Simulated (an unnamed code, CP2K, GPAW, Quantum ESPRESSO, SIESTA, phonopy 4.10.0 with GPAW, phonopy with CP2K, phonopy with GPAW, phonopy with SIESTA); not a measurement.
**Sn (I4_1/amd): modes at Γ in several programs**

Wanted: relaxed cell and Γ modes of Sn (I4_1/amd), from more than one program.

Method: DFT LDA, scalar-relativistic, plane waves, GPAW PAW setups (first level), in GPAW 26.7.0.

**1. The structure**

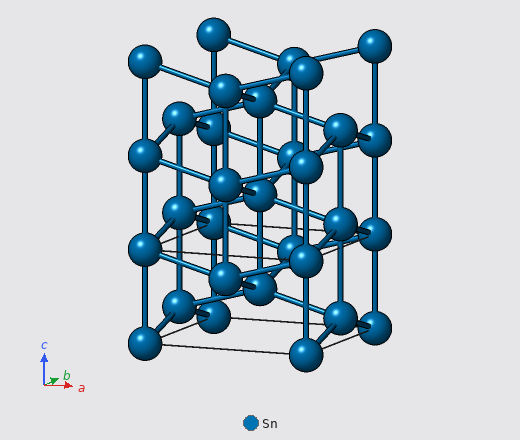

Start, viewed slightly off an axis; tin blue. 1×1×3 cells are drawn. This picture shows the conventional cell, with its axes. Some periodic images of atoms are drawn too.

**2. A probe with smearing**

A cheap run with smearing and empty bands tells whether the crystal has a gap, which sets the smearing width and the k meshes later on.

This step: DFT LDA, scalar-relativistic, plane waves, PAW; PAW set soft_1 (unnamed code).

input.yaml reads:

```yaml
crystal:
  lattice:
    - [-2.9401404553, 2.9401404553, 1.5993019889]
    - [2.9401404553, -2.9401404553, 1.5993019889]
    - [2.9401404553, 2.9401404553, -1.5993019889]
  atoms:
    - { symbol: Sn, position: [0.75, 0.25, 0.5] }
    - { symbol: Sn, position: [0.0, 0.0, 0.0] }
kpoints:
  mp_grid: { grid: [6, 6, 6] }
hamiltonian:
  xc: lda
  pseudopotentials: { kind: paw, paw: { folder: soft_1 }, xc_functional: pbe }
scf:
  occupations: { method: gaussian, width: 0.1 }
output:
  forces: true
  stress: true
  eigenvalues: true
```

Launch:

```sh
> dft run input.yaml --threads 4 --pin off --max-ram 9216MiB --backend cpu --events-out ev --progress --plain --runs-dir out
```

Numbers of over 12 decimals in the logs are rounded to 6 here.

Output:

```text
Engine: dft, x86_64-unknown-linux-gnu
Pseudopotentials: kind: paw
Pseudopotential: Sn, paw, valence charge 14, recommended cutoff 420 eV (normal), soft_1/Sn.paw
Functional definition: SPW92
  exchange = slater_x
  correlation = pw_c
Crystal: 2 atoms, lattice volume = 55.300 Å³
Basis set: ecut = 420 eV, 1109 PW (Γ)
Bands: 18, of which v1, the nominal top of the filled ones, is band 14 counted from 1 (13 counted from 0)
Symmetry: 16 space group operations
Space group: I41/amd (ITA 141), of the structure as read, at distance tolerance 3.8e-5 Å
k-points: 30 of 216
Non-local potential: Sn, projectors of the file, l = 0: 2, l = 1: 2, l = 2: 2, l = 3: 1
PAW form: soft (Blöchl's): semilocal exchange-correlation on the pseudo side does not see the compensation charge
PAW frozen core: Sn, regenerated for the run's functional, and the local potential with it (the file was generated under x = pbe(κ = 0.804, μ = 0.219515), c = pbe(β = 0.066725))
[...]
E_ewald      = -2667.740604
  E_core_change = 0.849782  (= ΣΔE_core)
  E_smearing   = -0.007263  (= −TS)
  E_closure    = 0.000000  (closes the sum)
  Σ components = -11759.148587   (vs F -11759.148587, Δ=0.00e0)
--- Forces (eV/Å), atoms counted from 1 ---
  atom   1  Sn     0.00000000     0.00000000     0.00000000
  atom   2  Sn    -0.00000000     0.00000000     0.00000000
  max |Σ_I F_I| component: 1.04e-17 eV/Å
--- Stress (GPa, compression-positive) ---
       -2.480294       0.000000       0.000000
        0.000000      -2.480294       0.000000
       -0.000000      -0.000000      -3.676339
  P = ⅓ Tr σ = -2.8790 GPa (-28.790 kbar)
--- Band table (eV; the first three rows and the last of 30) ---
  k-point 0: bands = [... 10 lower, -0.8511, 6.3282, 8.2569, 8.2569, 13.2900, 16.2256, 16.2256, 16.8260]
  k-point 1: bands = [... 10 lower, -0.6060, 4.9300, 8.5479, 9.2368, 14.3844, 14.6625, 15.0919, 16.6332]
  k-point 2: bands = [... 10 lower, 0.1278, 2.9875, 9.4035, 10.3994, 12.5818, 13.2731, 16.2135, 16.3209]
  k-point 29: bands = [... 10 lower, 2.5932, 2.5932, 5.5153, 5.5153, 15.1527, 15.1527, 19.2284, 19.2284]
[key lines of the parts left out:]
SCF converged after 7 iterations
Free energy (F): -11759.148587 eV
Fermi energy:    10.297840 eV
```

Run time: 0.44 s. Hardware: 4 threads of Intel Xeon 6975P-C (Granite Rapids), shared host; peak memory 0.42 GiB.

Worked out from the results:

* pressure: -2.879 GPa
* volume per atom: 27.65 Å³
* gap on the k-mesh: 0 eV

No gap opens on this mesh, so smearing is kept; the start stands at -2.9 GPa.

**3. The level's own cell, Quantum ESPRESSO LDA**

A level has its own equilibrium cell, which is sought here; levels that aren't relaxed below take the first one's cell. Plane waves with GBRV ultrasoft potentials: the basis doesn't move with the atoms and converges with the cutoff.

This step: DFT LDA, plane waves, GBRV ultrasoft pseudopotentials (Quantum ESPRESSO 7.5).

relax.py reads:

```python
import os
import numpy as np
from ase.io import read, write
from ase.calculators.espresso import Espresso, EspressoProfile
from ase.constraints import FixSymmetry
from ase.optimize import BFGS
from ase.filters import FrechetCellFilter

def calculator(label):
    return Espresso(profile=EspressoProfile(command='mpirun -n 4 pw.x -nk 4', pseudo_dir=os.path.abspath('pseudo')), directory=label,
                    pseudopotentials={'Sn': 'Sn.upf'}, kpts=(14, 14, 14),
                    input_data=dict(ecutwfc=54.0, ecutrho=324.0, occupations='smearing', smearing='fd', degauss=0.00735, conv_thr=1e-10,
                                    mixing_beta=0.7, electron_maxstep=200, tprnfor=True, tstress=True))

atoms = read('POSCAR')
atoms.set_constraint(FixSymmetry(atoms, symprec=1e-3))
atoms.calc = calculator('relax')
opt = BFGS(FrechetCellFilter(atoms), trajectory='relax.traj')
if not opt.run(fmax=0.002, steps=80):
    raise RuntimeError('relaxation not converged')
print('cell', atoms.cell.cellpar().round(4), 'volume per atom', round(atoms.get_volume() / len(atoms), 4))
```

POSCAR reads:

```
Sn
 1.0000000000000000
    -2.9401404552999999    2.9401404552999999    1.5993019889000000
     2.9401404552999999   -2.9401404552999999    1.5993019889000000
     2.9401404552999999    2.9401404552999999   -1.5993019889000000
 Sn 
   2
Direct
  0.7500000000000000  0.2500000000000001  0.5000000000000000
 -0.0000000000000000  0.0000000000000000  0.0000000000000000
```

Launch:

```sh
> python relax.py
```

Output:

```text

```

The run was cut off at its time limit.

The time allotted to this level ran out, so this level gives no phonons.

**4. Relaxing the cell, GPAW LDA**

A level has its own equilibrium cell, which is sought here; levels that aren't relaxed below take the first one's cell. Plane waves don't move with the atoms and converge with the cutoff; the PAW setups add fixed atomic parts.

This step: DFT LDA, scalar-relativistic, plane waves, GPAW PAW setups (GPAW 26.7.0).

relax.py reads:

```python
import os
import numpy as np
from ase.io import read, write
from gpaw import GPAW, PW, FermiDirac
from ase.constraints import FixSymmetry
from ase.optimize import BFGS
from ase.filters import FrechetCellFilter

def calculator(label):
    return GPAW(mode=PW(650), xc='LDA', kpts={'size': (14, 14, 14), 'gamma': True}, occupations=FermiDirac(0.1),
                convergence={'forces': 1e-4, 'density': 1e-7}, maxiter=200, txt=label + '.txt')

atoms = read('POSCAR')
atoms.set_constraint(FixSymmetry(atoms, symprec=1e-3))
atoms.calc = calculator('relax')
opt = BFGS(FrechetCellFilter(atoms), trajectory='relax.traj')
if not opt.run(fmax=0.002, steps=80):
    raise RuntimeError('relaxation not converged')
print('cell', atoms.cell.cellpar().round(4), 'volume per atom', round(atoms.get_volume() / len(atoms), 4))
```

POSCAR is that of step 3.

Launch:

```sh
> mpirun -n 4 gpaw python relax.py
```

Output:

```text
[clock times left out]
Step          Energy          fmax
BFGS:    0       -9.432023        0.529125
BFGS:    1       -9.442842        0.435120
BFGS:    2       -9.463632        0.043846
BFGS:    3       -9.463814        0.006324
BFGS:    4       -9.463815        0.003283
BFGS:    5       -9.463815        0.002615
BFGS:    6       -9.463816        0.001876
cell [  4.3689   4.3689   4.3689  97.3969  97.3969 137.9462] volume per atom 26.0684
cell [  4.3689   4.3689   4.3689  97.3969  97.3969 137.9462] volume per atom 26.0684
cell [  4.3689   4.3689   4.3689  97.3969  97.3969 137.9462] volume per atom 26.0684
cell [  4.3689   4.3689   4.3689  97.3969  97.3969 137.9462] volume per atom 26.0684
```

Step by step:

```tsv
step	energy less that of the first step (eV)	volume (Å³)
1	0.0000	55.30
2	-0.0108	54.68
3	-0.0316	51.92
4	-0.0318	52.16
5	-0.0318	52.14
6	-0.0318	52.14
7	-0.0318	52.14
```

```tsv
conventional cell, symmetrised	before	after	change
a (Å)	5.880	5.767	-1.9 %
b (Å)	5.880	5.767	-1.9 %
c (Å)	3.199	3.135	-2.0 %
volume (Å³/atom)	27.65	26.07	-5.7 %
```

The relaxed structure:

```xyz
2
Lattice="-2.8836 2.8836 1.5676 2.8836 -2.8836 1.5676 2.8836 2.8836 -1.5676" Properties=species:S:1:pos:R:3 pbc="T T T"
Sn    0.0000    2.8836    0.7838
Sn    0.0000    0.0000    0.0000
```

Numbers from this step:

* volume per atom: 26.07 Å³

The cutoff is raised for this step, since the stress converges more slowly than the forces and a low one would shrink the cell.

**5. Forces on displaced atoms, GPAW LDA (own cell)**

At the zone centre all cells move alike, so single atoms of the unit cell are moved, by 0.01 Å along the few directions that symmetry leaves unlike.

forces.py reads:

```python
import os
import numpy as np
from ase.io import read, write
from gpaw import GPAW, PW, FermiDirac
from glob import glob
from ase.parallel import parprint, world

def calculator(label):
    return GPAW(mode=PW(500), xc='LDA', kpts={'size': (14, 14, 14), 'gamma': True}, occupations=FermiDirac(0.1),
                convergence={'forces': 1e-4, 'density': 1e-7}, maxiter=200, txt=label + '.txt')

forces = []
for name in sorted(glob('POSCAR-*')):
    atoms = read(name, format='vasp')
    atoms.calc = calculator(name.replace('POSCAR', 'disp'))
    forces.append(atoms.get_forces())
    parprint(name, 'energy', round(atoms.get_potential_energy(), 6), 'eV  largest force', round(float(abs(forces[-1]).max()), 5), 'eV/A', flush=True)
if world.rank == 0:
    np.save('forces.npy', np.array(forces))
```

POSCAR reads:

```
Sn
 1.0000000000000000
    -2.8835509999999998    2.8835509999999998    1.5675775999999999
     2.8835509999999993   -2.8835510000000006    1.5675776000000001
     2.8835510000000002    2.8835510000000011   -1.5675775999999999
 Sn 
   2
Direct
  0.7499999999999999  0.2500000000000001  0.4999999999999999
 -0.0000000000000000  0.0000000000000000  0.0000000000000000
```

displace.py reads:

```python
import phonopy
from phonopy.interface.calculator import read_crystal_structure, write_supercells_with_displacements

cell, info = read_crystal_structure('POSCAR', interface_mode='vasp')
ph = phonopy.Phonopy(cell, supercell_matrix=[1, 1, 1], primitive_matrix='P')
ph.generate_displacements(distance=0.01)
write_supercells_with_displacements('vasp', ph.supercell, ph.supercells_with_displacements)
ph.save('phonopy_disp.yaml')
print(len(ph.supercells_with_displacements), 'displaced supercells of', len(ph.supercell), 'atoms')
```

Launch:

```sh
> python displace.py
> mpirun -n 4 gpaw python forces.py
```

Output:

```text
POSCAR-001 energy -9.426874 eV  largest force 0.02585 eV/A
```

Worked out from the results:

- net force left over, by displaced cell: 0 eV/Å

The largest force component is 0.026 eV/Å.

**6. From forces to phonons, GPAW LDA (own cell)**

Forces over shifts give the constants, symmetry fills in the rest, and the drift of the forces is removed so that the acoustic modes vanish at Γ.

phonons.py reads:

```python
import numpy as np
import phonopy

ph = phonopy.load('phonopy_disp.yaml', produce_fc=False, is_nac=False)
f = np.load('forces.npy')
ph.forces = f - f.mean(axis=1, keepdims=True)
ph.produce_force_constants()
ph.symmetrize_force_constants()
ph.run_qpoints([[0, 0, 0]])
print('THz', np.round(ph.qpoints.frequencies[0], 3))
ph.set_irreps([0, 0, 0], degeneracy_tolerance=0.05)
ph.show_irreps()
```

Launch:

```sh
> python phonons.py
```

Output:

```text
THz [0.    0.    0.    1.357 4.003 4.003]

-------------------------------
  Irreducible representations
-------------------------------
q-point: [0. 0. 0.]
Point group: 4/mmm
Point group at q-point: 4/mmm

Original rotation matrices:

     1         2         3         4         5         6
 --------  --------  --------  --------  --------  --------
  1  0  0   0  1  0   0  1 -1   1  0 -1  -1  0  0   0 -1  0
  0  1  0   0  1 -1   1  0 -1   1  0  0  -1  0  1  -1  0  0
  0  0  1  -1  1  0   0  0 -1   1 -1  0  -1  1  0   0  0 -1

     7         8         9        10        11        12
 --------  --------  --------  --------  --------  --------
  0 -1  1  -1  0  1  -1  0  0   0 -1  0   0 -1  1  -1  0  1
  0 -1  0   0 -1  1   0 -1  0   0 -1  1  -1  0  1  -1  0  0
  1 -1  0   0  0  1   0  0 -1   1 -1  0   0  0  1  -1  1  0

    13        14        15        16
 --------  --------  --------  --------
  1  0  0   0  1  0   0  1 -1   1  0 -1
  1  0 -1   1  0  0   0  1  0   0  1 -1
  1 -1  0   0  0  1  -1  1  0   0  0 -1

Transformation matrix:

-0.500  0.500  0.500
 0.500 -0.500  0.500
 0.500  0.500 -0.500

Rotation matrices after transformation matrix:

     E        C4        C2        C4        C2'      C2''
 --------  --------  --------  --------  --------  --------
  1  0  0   0 -1  0  -1  0  0   0  1  0   1  0  0   0 -1  0
  0  1  0   1  0  0   0 -1  0  -1  0  0   0 -1  0  -1  0  0
  0  0  1   0  0  1   0  0  1   0  0  1   0  0 -1   0  0 -1

    C2'      C2''        i        S4        sgh       S4
 --------  --------  --------  --------  --------  --------
 -1  0  0   0  1  0  -1  0  0   0  1  0   1  0  0   0 -1  0
  0  1  0   1  0  0   0 -1  0  -1  0  0   0  1  0   1  0  0
  0  0 -1   0  0 -1   0  0 -1   0  0 -1   0  0 -1   0  0 -1

    sgv       sgd       sgv       sgd
 --------  --------  --------  --------
 -1  0  0   0  1  0   1  0  0   0 -1  0
  0  1  0   1  0  0   0 -1  0  -1  0  0
  0  0  1   0  0  1   0  0  1   0  0  1

Character table:

  1 (  -0.000): Not found. Try adjusting tolerance value in IRREPS.
    ( 3,   0.0) ( 1,   0.0) ( 1, 180.0) ( 1,   0.0) ( 1, 180.0) ( 1, 180.0)
    ( 1, 180.0) ( 1, 180.0) ( 3, 180.0) ( 1, 180.0) ( 1,   0.0) ( 1, 180.0)
    ( 1,   0.0) ( 1,   0.0) ( 1,   0.0) ( 1,   0.0)

  4 (   1.357): B1g
    ( 1,   0.0) ( 1, 180.0) ( 1,   0.0) ( 1, 180.0) ( 1,   0.0) ( 1, 180.0)
    ( 1,   0.0) ( 1, 180.0) ( 1,   0.0) ( 1, 180.0) ( 1,   0.0) ( 1, 180.0)
    ( 1,   0.0) ( 1, 180.0) ( 1,   0.0) ( 1, 180.0)

  5 (   4.003): Eg
    ( 2,   0.0) ( 0,   0.0) ( 2, 180.0) ( 0,   0.0) ( 0,   0.0) ( 0,   0.0)
    ( 0,   0.0) ( 0,   0.0) ( 2,   0.0) ( 0,   0.0) ( 2, 180.0) ( 0,   0.0)
    ( 0,   0.0) ( 0,   0.0) ( 0,   0.0) ( 0,   0.0)
```

Numbers from this step:

* highest optical zone-centre mode (no LO-TO term): 133.5 cm⁻¹
* lowest optical zone-centre mode: 45.26 cm⁻¹

No LO-TO term; unit eigenvectors of the mass-weighted matrix. Modes at Γ:

```tsv
mode	frequency (cm⁻¹)
1	0.0
2	0.0
3	0.0
4	45.3
5	133.5
6	133.5
```

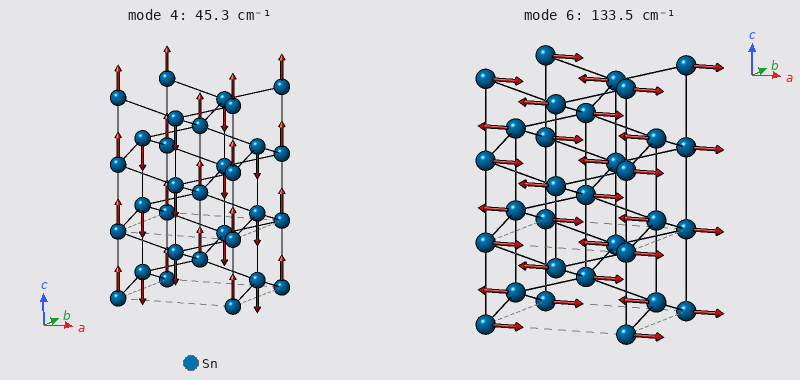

Displacement patterns of modes 4 and 6 at Γ; arrows are exaggerated. 1×1×3 conventional cells are drawn. Some periodic images of atoms are drawn too.

The lowest optical mode at Γ lies at 45 cm⁻¹.

**7. Relaxing the cell, CP2K LDA DZVP-MOLOPT-SR-GTH**

A level has its own equilibrium cell, which is sought here; levels that aren't relaxed below take the first one's cell. Gaussian orbitals (DZVP-MOLOPT-SR-GTH) carry the states and a plane-wave grid the density; both limit the forces.

This step: DFT LDA, Gaussian and plane waves, DZVP-MOLOPT-SR-GTH basis, GTH pseudopotentials (CP2K 2026.2).

relax.py reads:

```python
import os
import numpy as np
from ase.io import read, write
from ase.units import Rydberg
from ase.calculators.cp2k import CP2K
from ase.constraints import FixSymmetry
from ase.optimize import BFGS
from ase.filters import FrechetCellFilter

INP = '''&FORCE_EVAL
 &DFT
  &XC
   &XC_FUNCTIONAL PADE
   &END
  &END
  &MGRID
   REL_CUTOFF 60
  &END
  &QS
   EPS_DEFAULT 1E-12
  &END
  &KPOINTS
   SCHEME MONKHORST-PACK 16 16 16
   GAMMA_CENTERED T
  &END
  &SCF
   EPS_SCF 2E-8
   SCF_GUESS ATOMIC
   ADDED_MOS 8
   &DIAGONALIZATION
   &END
   &MIXING
    METHOD BROYDEN_MIXING
    ALPHA 0.2
    NBUFFER 10
   &END
   &SMEAR
    METHOD FERMI_DIRAC
    ELECTRONIC_TEMPERATURE 1160
   &END
  &END
 &END
&END'''

def calculator(label):
    return CP2K(command='mpirun -n 4 cp2k.psmp -s', label=label, xc=None, basis_set='DZVP-MOLOPT-SR-GTH', basis_set_file='BASIS_MOLOPT',
                potential_file='GTH_POTENTIALS', pseudo_potential='GTH-PADE', cutoff=800 * Rydberg, max_scf=200,
                stress_tensor=True, print_level='MEDIUM', inp=INP)

atoms = read('POSCAR')
atoms.set_constraint(FixSymmetry(atoms, symprec=1e-3))
atoms.calc = calculator('relax')
opt = BFGS(FrechetCellFilter(atoms), trajectory='relax.traj')
if not opt.run(fmax=0.002, steps=80):
    raise RuntimeError('relaxation not converged')
print('cell', atoms.cell.cellpar().round(4), 'volume per atom', round(atoms.get_volume() / len(atoms), 4))
```

POSCAR is that of step 5.

Launch:

```sh
> python relax.py
```

Output:

```text
[clock times left out]
Step          Energy          fmax
BFGS:    0     -194.016326        0.022087
BFGS:    1     -194.016334        0.020026
BFGS:    2     -194.016375        0.002375
BFGS:    3     -194.016376        0.001972
cell [  4.3703   4.3703   4.3703  97.3652  97.3652 138.0401] volume per atom 26.0551
```

The steps of the relaxation:

```tsv
step	energy less that of the first step (eV)	volume (Å³)
1	0.0000	52.14
2	0.0000	52.13
3	0.0000	52.11
4	-0.0001	52.11
```

```tsv
conventional cell, symmetrised	before	after	change
a (Å)	5.767	5.771	+0.1 %
b (Å)	5.767	5.771	+0.1 %
c (Å)	3.135	3.130	-0.2 %
volume (Å³/atom)	26.07	26.06	-0.1 %
```

The relaxed structure:

```
Sn
1.0
    -2.88542    2.88542    1.56475
     2.88542   -2.88542    1.56475
     2.88542    2.88542   -1.56475
Sn
2
Direct
  0.75000 0.25000 0.50000
  0.00000 0.00000 0.00000
```

Numbers from this step:

- volume per atom: 26.06 Å³

Its volume is 0.1 % below that of the first level.

**8. Displaced cells, CP2K LDA DZVP-MOLOPT-SR-GTH (own cell)**

forces.py reads:

```python
import os
import numpy as np
from ase.io import read, write
from ase.units import Rydberg
from ase.calculators.cp2k import CP2K
from glob import glob

INP = '''&FORCE_EVAL
 &DFT
  &XC
   &XC_FUNCTIONAL PADE
   &END
  &END
  &MGRID
   REL_CUTOFF 60
  &END
  &QS
   EPS_DEFAULT 1E-12
  &END
  &KPOINTS
   SCHEME MONKHORST-PACK 16 16 16
   GAMMA_CENTERED T
  &END
  &SCF
   EPS_SCF 2E-8
   SCF_GUESS ATOMIC
   ADDED_MOS 8
   &DIAGONALIZATION
   &END
   &MIXING
    METHOD BROYDEN_MIXING
    ALPHA 0.2
    NBUFFER 10
   &END
   &SMEAR
    METHOD FERMI_DIRAC
    ELECTRONIC_TEMPERATURE 1160
   &END
  &END
 &END
&END'''

def calculator(label):
    return CP2K(command='mpirun -n 4 cp2k.psmp -s', label=label, xc=None, basis_set='DZVP-MOLOPT-SR-GTH', basis_set_file='BASIS_MOLOPT',
                potential_file='GTH_POTENTIALS', pseudo_potential='GTH-PADE', cutoff=800 * Rydberg, max_scf=200,
                stress_tensor=False, print_level='MEDIUM', inp=INP)

forces = []
for name in sorted(glob('POSCAR-*')):
    atoms = read(name, format='vasp')
    atoms.calc = calculator(name.replace('POSCAR', 'disp'))
    forces.append(atoms.get_forces())
    print(name, 'energy', round(atoms.get_potential_energy(), 6), 'eV  largest force', round(float(abs(forces[-1]).max()), 5), 'eV/A', flush=True)
    atoms.calc.close()
np.save('forces.npy', np.array(forces))
```

POSCAR reads:

```
Sn
 1.0000000000000000
    -2.8854164000000000    2.8854163999999987    1.5647539999999989
     2.8854163999999995   -2.8854163999999995    1.5647539999999989
     2.8854163999999995    2.8854163999999991   -1.5647540000000000
 Sn 
   2
Direct
  0.7500000000000000  0.2500000000000000  0.5000000000000000
 -0.0000000000000000  0.0000000000000000  0.0000000000000000
```

displace.py is that of step 5.

Launch:

```sh
> python displace.py
> python forces.py
```

Output:

```text
POSCAR-001 energy -194.016215 eV  largest force 0.02398 eV/A
```

The largest force component is 0.024 eV/Å.

[end of part 1 of 2]

[Host names and launcher messages were left out of these logs when they were recorded.]

[Logs are printed without paths, hosts, clocks, repeated set-up lines and the standing remarks that a program may print on its own settings, such as how far it seeks lower states.]

[Hosts, paths, dates, database ids (printed as entryN), source tags and the programs' standing remarks are cut or masked in the printed files.]
